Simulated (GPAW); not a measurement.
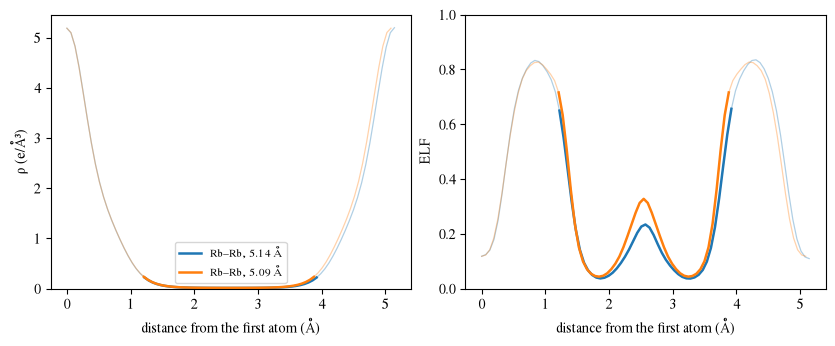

Figure. Rb (slab). Valence electron density and ELF along straight lines between neighbouring atoms. Thin, pale parts lie inside the atomic spheres.

The calculation used GPAW Kohn-Sham DFT of a periodic cell, PBE, GPAW PAW data sets (gpaw-data 1.2.1) in GPAW.

The density is the valence pseudo-density of a PAW calculation; it isn't the true density close to the nuclei.

Question: What can be read from the curves?

Answer: Rb–Rb (5.14 Å): ρ is about 0.01 e/Å³ halfway; the ELF is about 0.25 at the midpoint: no shared electron pair shows on this line.
Rb–Rb (5.09 Å): ρ is about 0.01 e/Å³ halfway; the ELF is about 0.35 at the midpoint (no localised pair shows between them).

Cost: a run of the PBE single point behind this (3 atoms in its input) took 28 s (wall time) on one thread of Intel Xeon Platinum 8488C (Sapphire Rapids). The host was shared, so the time is rough.
